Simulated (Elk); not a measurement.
# BaFeO3: spin-resolved bands and density of states

Wanted: the exchange-split electronic structure of BaFeO3.

Program: Elk 11.2.3 (patched build). Level of theory: PBE; all-electron APW+lo, Dirac cores, scalar-relativistic bands. Results are calculated unless marked as measured.

The database entry behind the starting cell differs from later determinations by our own check (an axis about 1.3 % long against later determinations), so it need not match the best structure at ambient conditions.

### 1. Starting point

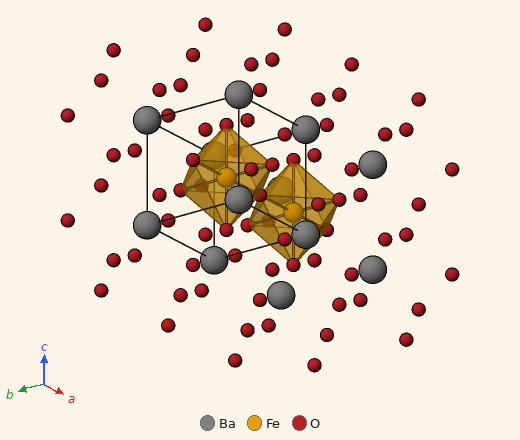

The cell as given, from a free direction (barium grey, iron orange, oxygen red). 2×1×1 cells are drawn. Some periodic images of atoms are drawn too.

### 2. Ground-state run

Bands and densities of states are read from a converged potential, so the magnetic state comes first.

This is the lowest of the starts that converged (ferro +).

Moments are seeded by fields in the spheres (the last three columns under atoms), set against the wanted direction and reduced each loop.

elk.in reads:

```
tasks
  0
  33
  73

xctype
  20

reducebf
  0.6

epsengy
  1e-05

maxscl
  100

rgkmax
  7.0

nempty
  12

swidth
  0.003

lmaxi
  3

spinpol
  .true.

sppath
  './'

avec
  7.59669902100 0.00000000000 0.00000000000
  0.00000000000 7.59669902100 0.00000000000
  0.00000000000 0.00000000000 7.59669902100

atoms
  3
  'Ba.in'
  1
  0.0000000000 0.0000000000 0.0000000000   0.000000 0.000000 0.000000
  'Fe.in'
  1
  0.5000000000 0.5000000000 0.5000000000   0.000000 0.000000 -0.300000
  'O.in'
  3
  0.5000000000 0.5000000000 0.0000000000   0.000000 0.000000 0.000000
  0.0000000000 0.5000000000 0.5000000000   0.000000 0.000000 0.000000
  0.5000000000 0.0000000000 0.5000000000   0.000000 0.000000 0.000000

ngridk
  6 6 6

plot3d
  0 0 0
  1 0 0
  0 1 0
  0 0 1
  21 21 21
```

Run with:

```
$ OMP_NUM_THREADS=4 elk
```

Numbers of over 12 decimals in the logs are rounded to 6 here.

The log of the run:

```text
┌─────────────────────────┐
│ Elk code version 11.2.3 │
└─────────────────────────┘

All units are atomic (Hartree, Bohr, etc.)

┌─────────────────────────────────────────────────┐
│ Ground-state run starting from atomic densities │
└─────────────────────────────────────────────────┘

Lattice vectors :
   7.596699021       0.000000000       0.000000000
   0.000000000       7.596699021       0.000000000
   0.000000000       0.000000000       7.596699021

Species : 1 (Ba)
 parameters loaded from : Ba.in
 name : barium
 nuclear charge    :   -56.00000000
 electronic charge :    56.00000000
 atomic mass :    250331.8071
 muffin-tin radius :    2.800000000
 number of radial points in muffin-tin :   1393
 inner part over the whole radius :   0.9950032293E-02
 number on inner part of muffin-tin    :    996
 approximate nuclear radius :   0.9171481901E-04
 number of mesh points to nuclear radius :    504
 atomic positions (lattice), magnetic fields (Cartesian) :
  1 :   0.00000000  0.00000000  0.00000000    0.00000000  0.00000000  0.00000000

Species : 2 (Fe)
 parameters loaded from : Fe.in
 name : iron
 nuclear charge    :   -26.00000000
 electronic charge :    26.00000000
 atomic mass :    101799.2075
 muffin-tin radius :    2.141914006
 number of radial points in muffin-tin :    993
 inner part over the whole radius :   0.9919286542E-02
 number on inner part of muffin-tin    :    698
 approximate nuclear radius :   0.7160107270E-04
 number of mesh points to nuclear radius :    334
 atomic positions (lattice), magnetic fields (Cartesian) :
  1 :   0.50000000  0.50000000  0.50000000    0.00000000  0.00000000 -0.30000000

Species : 3 (O)
 parameters loaded from : O.in
 name : oxygen
 nuclear charge    :   -8.000000000
 electronic charge :    8.000000000
 atomic mass :    29165.12205
 muffin-tin radius :    1.606435505
 number of radial points in muffin-tin :    593
 inner part over the whole radius :   0.9821042156E-02
 number on inner part of muffin-tin    :    406
 approximate nuclear radius :   0.5115538663E-04
 number of mesh points to nuclear radius :    174
 atomic positions (lattice), magnetic fields (Cartesian) :
  1 :   0.50000000  0.50000000  0.00000000    0.00000000  0.00000000  0.00000000
  2 :   0.00000000  0.50000000  0.50000000    0.00000000  0.00000000  0.00000000
  3 :   0.50000000  0.00000000  0.50000000    0.00000000  0.00000000  0.00000000

Total number of atoms per unit cell :    5
Total muffin-tin volume :    185.2095994
 ratio of muffin-tin to unit cell volume :   0.4224630518

Spin treatment :
 spin-polarised
 global magnetic field (Cartesian) :    0.000000000       0.000000000       0.000000000
 collinear magnetisation in z-direction

Number of Bravais lattice symmetries :   48
Number of crystal symmetries         :   48
Crystal has inversion symmetry
Real symmetric eigensolver will be used

k-point grid :      6     6     6
k-point offset :    0.000000000       0.000000000       0.000000000
k-point set is reduced with full crystal symmetry group
Total number of k-points :       20

Muffin-tin radius times maximum |G+k| :    7.000000000
 using average radius
Maximum |G+k| for APW functions       :    3.585617181
Maximum (1/2)|G+k|²                   :    6.428325284
Maximum |G| for potential and density :    12.00000000
Constant for pseudocharge density :    8
 order of it for each species :   15  15  15
 order of it for pair densities of each species (exact exchange by exxq0 0: 15) :   15  12   5
Radial integration step length :    1

G-vector grid sizes :     30    30    30
Number of G-vectors :    12893

Maximum angular momentum used for
 APW functions            :    8
 outer part of muffin-tin :    6
 inner part of muffin-tin :    3

Number of empty states         :     60
Total number of valence states :    176
Total number of core states    :     52

Third-order local-orbitals added for an l without core states : T
Total number of local-orbitals :     65

Exchange-correlation functional :     20     0     0
 Perdew-Burke-Ernzerhof, Phys. Rev. Lett. 77, 3865 (1996)
 gradient requirement :    1
 generalised gradient approximation (GGA)

Smearing type :    3
 Fermi-Dirac
Smearing width :   0.3000000000E-02
Effective electronic temperature (K) :    947.3250744

Mixing type :    3
 Broyden mixing, J. Phys. A: Math. Gen. 17, L317 (1984)

Kohn-Sham potential initialised from atomic data

┌──────────────────────────────┐
│ Self-consistent loop started │
└──────────────────────────────┘

┌─────────────────┐
│ Loop number : 1 │
└─────────────────┘

Energies :
 Fermi                       :     0.142541
 sum of occupied eigenvalues :     -5867.5843050207
 electron kinetic            :      10197.286118541
 core electron kinetic       :      9748.5345756472
 Coulomb                     :     -19556.095677615
 Coulomb potential           :     -15703.211872753
 nuclear-nuclear             :     -1027.0915150280
 electron-nuclear            :     -21375.637081662
 Hartree                     :      2846.6329190748
 Madelung                    :     -11704.489741239
 xc potential                :     -361.47023246570
 xc effective B-field        :    -0.284030
 external B-field            :      0.000000
 exchange                    :     -274.71640771727
 correlation                 :     -5.050162
 electron entropic           :    -0.71378597803610E-03
 total energy                :     -9638.5768422716
 (external B-field energy excluded from total)

Density of states at Fermi energy :    22.56501933
 (states/Hartree/unit cell)

Estimated indirect band gap :   0.7183082882E-02
 from k-point 16 to k-point 4
Estimated direct band gap   :   0.1134666373E-01
 at k-point 3

Charges :
 core                        :    52.00000000
 valence                     :    54.00000000
 interstitial                :    6.612128052
 muffin-tins (core leakage)
  species : 1 (Ba)
   atom 1                    :    53.61484325     (  0.5191472809E-05)
  species : 2 (Fe)
   atom 1                    :    22.87541659     ( -0.2192826773E-06)
  species : 3 (O)
   atom 1                    :    7.632537370     ( -0.1720431793E-06)
   atom 2                    :    7.632537370     ( -0.1720431793E-06)
   atom 3                    :    7.632537370     ( -0.1720431793E-06)
 total in muffin-tins        :    99.38787195
 total calculated charge     :    105.9995387
 total charge                :    106.0000000
 error                       :   0.4612710142E-03

Moments :
 interstitial                :   0.2184976927
 muffin-tins
  species : 1 (Ba)
   atom 1                    :   0.7934733766E-02
  species : 2 (Fe)
   atom 1                    :    3.596634067
  species : 3 (O)
   atom 1                    :   0.5172850947E-01
   atom 2                    :   0.5172850947E-01
   atom 3                    :   0.5172850947E-01
 total in muffin-tins        :    3.759754330
 total moment                :    3.978252022

[... earlier loops left out ...]

┌──────────────────┐
│ Loop number : 21 │
└──────────────────┘

Energies :
 Fermi                       :     0.243822
 sum of occupied eigenvalues :     -5853.5332758445
 electron kinetic            :      10203.406852109
 core electron kinetic       :      9748.0547367224
 Coulomb                     :     -19561.564594469
 Coulomb potential           :     -15692.338957997
 nuclear-nuclear             :     -1027.0915150280
 electron-nuclear            :     -21397.113664390
 Hartree                     :      2862.6405849491
 Madelung                    :     -11715.395115471
 xc potential                :     -364.38368516456
 xc effective B-field        :    -0.217485
 external B-field            :      0.000000
 exchange                    :     -274.81706802157
 correlation                 :     -5.077900
 electron entropic           :    -0.10585300548436E-02
 total energy                :     -9638.0537685086
 (external B-field energy excluded from total)

Density of states at Fermi energy :    34.52991262
 (states/Hartree/unit cell)

Estimated indirect band gap :   0.1150378790E-01
 from k-point 4 to k-point 7
Estimated direct band gap   :   0.1600683971E-01
 at k-point 5

Charges :
 core                        :    52.00000000
 valence                     :    54.00000000
 interstitial                :    6.799056016
 muffin-tins (core leakage)
  species : 1 (Ba)
   atom 1                    :    53.76126364     (  0.5076048204E-05)
  species : 2 (Fe)
   atom 1                    :    24.15550503     ( -0.2192831712E-06)
  species : 3 (O)
   atom 1                    :    7.094725104     ( -0.1695634073E-06)
   atom 2                    :    7.094725104     ( -0.1695634073E-06)
   atom 3                    :    7.094725104     ( -0.1695634073E-06)
 total in muffin-tins        :    99.20094398
 total calculated charge     :    105.9996863
 total charge                :    106.0000000
 error                       :   0.3136887881E-03

Moments :
 interstitial                :   0.1573642850
 muffin-tins
  species : 1 (Ba)
   atom 1                    :   0.1626825819E-01
  species : 2 (Fe)
   atom 1                    :    3.162895703
  species : 3 (O)
   atom 1                    :   0.1713403407
   atom 2                    :   0.1713403407
   atom 3                    :   0.1713403407
 total in muffin-tins        :    3.693184983
 total moment                :    3.850549268

┌──────────────────────────────┐
│ Self-consistent loop stopped │
└──────────────────────────────┘

Wrote STATE.OUT
```

It took 3.5 min on 4 threads of Arm Neoverse N1, shared host; peak memory 0.5 GiB.

Spin moment in the muffin-tin sphere by atom:

| atom | spin moment in the muffin-tin sphere (μB) |
| --- | --- |
| Ba1 | 0.02 |
| Fe2 | 3.16 |
| O3 | 0.17 |
| O4 | 0.17 |
| O5 | 0.17 |

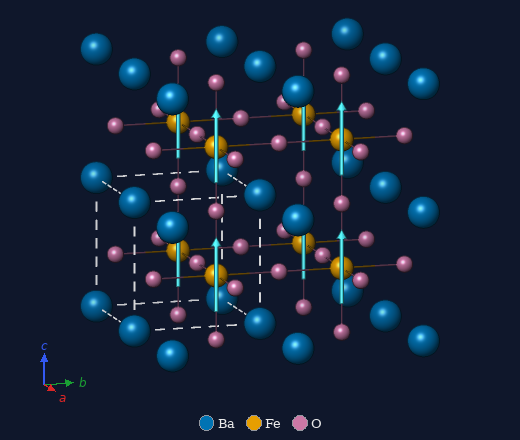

Spin moment in the muffin-tin sphere as arrows, the longest 3.16 μB. Up and down stand for the sign. Arrows give size and sign along the axis of quantisation, drawn up and down the page. 2×2×2 cells are drawn. Some periodic images of atoms are drawn too.

This step gave:

```yaml
density_of_states_at_the_fermi_level: 1.269 states/eV/cell
moment_between_the_spheres: 0.1574 μB
magnetization: 3.851 μB
final_state: ferromagnetic
```

### 3. Levels along a path and on the mesh

The potential is kept. Point names follow a standard table for this cell's lattice and can differ from other conventions. The density of states is interpolated from the levels on the mesh (so its value at the Fermi level can differ from the smeared one of the ground-state run), and the bands are solved anew along a path of special points.

Changes to elk.in since step 2:

```diff
@@ -1,5 +1,5 @@
 tasks
-  0
-  33
-  73
+  10
+  20
+  15
 
@@ -47,3 +47,3 @@
   1
-  0.5000000000 0.5000000000 0.5000000000   0.000000 0.000000 -0.300000
+  0.5000000000 0.5000000000 0.5000000000   0.000000 0.000000 -0.000300
   'O.in'
@@ -57,7 +57,14 @@
 
-plot3d
-  0 0 0
-  1 0 0
-  0 1 0
-  0 0 1
-  21 21 21
+wplot
+  300 60 1
+  -0.35000 0.25000
+
+plot1d
+  7 84
+  0.00000000 0.00000000 0.00000000
+  0.00000000 0.50000000 0.00000000
+  0.50000000 0.50000000 0.00000000
+  0.00000000 0.00000000 0.00000000
+  0.50000000 0.50000000 0.50000000
+  0.00000000 0.50000000 0.00000000
+  0.50000000 0.50000000 0.50000000
```

Run with:

```
$ OMP_NUM_THREADS=4 elk
```

The log of the run:

```text
┌─────────────────────────────────┐
│ Elk code version 11.2.3 started │
└─────────────────────────────────┘

Info(readinput): the functional depends on the density's gradient
 muffin-tin radial points multiplied by    2.00000
 (not where nrmtscf is given)

┌───────────────────┐
│ Current task : 10 │
└───────────────────┘
Info(checkmt): changed muffin-tin radius of species 2 (Fe) from   2.4000 to   2.1419
Info(checkmt): changed muffin-tin radius of species 3 (O) from   1.8000 to   1.6064

Info(writedos):
 Total density of states written to TDOS.OUT

 Partial density of states written to PDOS_Sss_Aaaaa.OUT
 for all species and atoms

 Spin-quantisation axis :    0.000000000       0.000000000       1.000000000

 Eigenvalues of a random matrix symmetrised with the site
 symmetries in the Yₗₘ basis written to ELMIREP.OUT for all
 species and atoms. Degenerate eigenvalues correspond to
 irreducible representations of each site symmetry group

 Interstitial density of states written to IDOS.OUT

 Fermi energy is at zero in plots

 DOS units are states/Hartree/unit cell

┌───────────────────┐
│ Current task : 20 │
└───────────────────┘

Info(bandstr):
 Band structure plot written to BAND.OUT

 Fermi energy is at zero in plot

 Vertex location lines written to BANDLINES.OUT

┌───────────────────┐
│ Current task : 15 │
└───────────────────┘

Info(writelsj):
 muffin-tin L, S and J expectation values written to LSJ.OUT

┌──────────────────┐
│ Elk code stopped │
└──────────────────┘
```

The job ended after 1.9 min (4 threads; peak memory 0.83 GiB).

Electronic bands along the path, in eV, zero at the Fermi level; # counts the bands kept:

| point | up #10 | up #12 | up #13 | up #14 | down #9 | down #10 | down #11 | down #12 |
| --- | --- | --- | --- | --- | --- | --- | --- | --- |
| Γ | -1.64 | -0.74 | -0.74 | -0.74 | -0.43 | -0.21 | -0.21 | -0.21 |
| X | -1.41 | -0.78 | -0.78 | -0.01 | -1.12 | -0.17 | 0.60 | 1.17 |
| M | -1.39 | -1.21 | -0.66 | 2.07 | -0.23 | 1.08 | 1.08 | 1.23 |
| Γ | -1.64 | -0.74 | -0.74 | -0.74 | -0.43 | -0.21 | -0.21 | -0.21 |
| R | -0.62 | -0.62 | 2.08 | 2.08 | -0.19 | 1.52 | 1.52 | 1.52 |
| X | -1.41 | -0.78 | -0.78 | -0.01 | -1.12 | -0.17 | 0.60 | 1.17 |
| R | -0.62 | -0.62 | 2.08 | 2.08 | -0.19 | 1.52 | 1.52 | 1.52 |

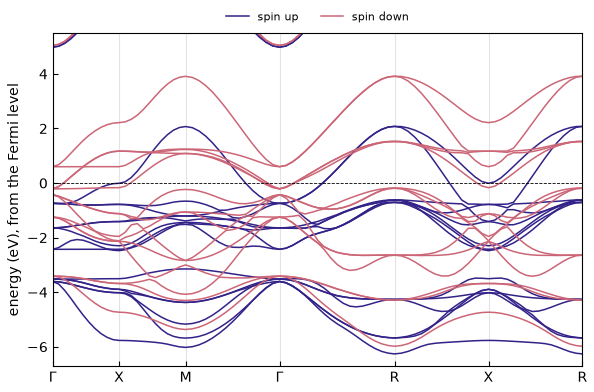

Electronic bands along the path; the two colours are the two spins.

The density of states has structure finer than the step of the table below, so its rows give means over 1 eV, whole bins alone (the curve runs from -9.52 to 6.75 eV). Peaks (eV: height): up -5.4: 2.27, -4.2: 6.39, -1.4: 6.55; down -3.6: 4.33, -2.6: 4.30, -1.1: 4.59, 1.1: 5.78; Ba1 p up -4.2: 0.226, -1.4: 0.103; Ba1 p down -3.5: 0.0584, -2.6: 0.272, -1.0: 0.101; Fe2 d up -5.4: 1.03, -4.2: 3.69, -3.5: 1.18, -1.3: 1.50.

The density of states by energy, zero at the Fermi level; means over each step; 7 of 8 lines; values in states/eV/cell:

| energy (eV) | up | down | Ba1 p up | Ba1 p down | Fe2 d up | Fe2 d down | O3 p up |
| --- | --- | --- | --- | --- | --- | --- | --- |
| -7 | 0 | 0 | 0 | 0 | 0 | 0 | 0 |
| -6 | 0.791 | 0.0609 | 0.00172 | 1.3e-5 | 0.247 | 0.00102 | 0.102 |
| -5 | 1.65 | 0.780 | 0.0167 | 0.00175 | 0.714 | 0.0788 | 0.178 |
| -4 | 3.28 | 2.11 | 0.0772 | 0.0233 | 1.72 | 0.400 | 0.266 |
| -3 | 0.277 | 1.66 | 5.3e-4 | 0.0708 | 0.134 | 0.288 | 0.0272 |
| -2 | 2.34 | 1.45 | 0.0340 | 0.0329 | 0.534 | 0.221 | 0.381 |
| -1 | 4.14 | 2.62 | 0.0755 | 0.0518 | 0.821 | 0.129 | 0.774 |
| 0 | 0.676 | 0.785 | 0.00282 | 0.00190 | 0.234 | 0.347 | 0.108 |
| 1 | 0.593 | 3.06 | 3.2e-4 | 0.0113 | 0.250 | 2.24 | 0.0877 |
| 2 | 0.253 | 0.658 | 5.1e-6 | 2.9e-4 | 0.109 | 0.460 | 0.0403 |
| 3 | 0 | 0.652 | 0 | 6.6e-5 | 0 | 0.414 | 0 |
| 4 | 0 | 0.166 | 0 | 0 | 0 | 0.102 | 0 |
| 5 | 0.0195 | 0.0120 | 3.1e-5 | 1.4e-5 | 0 | 0 | 1.7e-4 |
| 6 | 0.253 | 0.219 | 9.4e-4 | 7.9e-4 | 3.0e-4 | 5.5e-4 | 0.00489 |

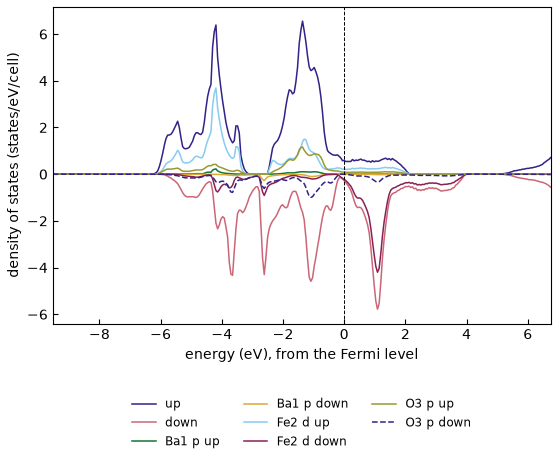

Density of states against energy. Down spins are drawn negative.

### 4. Outcome

```json
{
  "state": "ferromagnetic",
  "largest moment": "3.16 μB"
}
```

**Reading.** Right at the Fermi level (the table gives means over its steps) the density of states is 0.59 states/eV a cell for spin up and 0.28 for spin down. Within the window shown, the centres of the Fe2 d states of the two spins lie 3.3 eV apart, a rough measure of the splitting of the spins. The state is the lowest of the starts that converged; no opposed start was among them. These are Kohn–Sham levels without spin–orbit coupling. With a GGA and lmaxo under 10 this build's totals carry angular errors that reach some ten meV an atom in oxides, so smaller differences are in doubt.

[Logs and program files are shortened in this print: banners, set-up blocks, solver, clock and traceback lines can be left out without a mark of their own.]

[Logs are printed without paths, hosts, clocks, repeated set-up lines and the standing remarks that a program may print on its own settings, such as how far it seeks lower states.]

[Hosts, paths, dates, database ids (printed as entryN), source tags and the programs' standing remarks are cut or masked in the printed files.]

[Where a cell is said to come from a database of computed structures, the database is the Materials Project.]
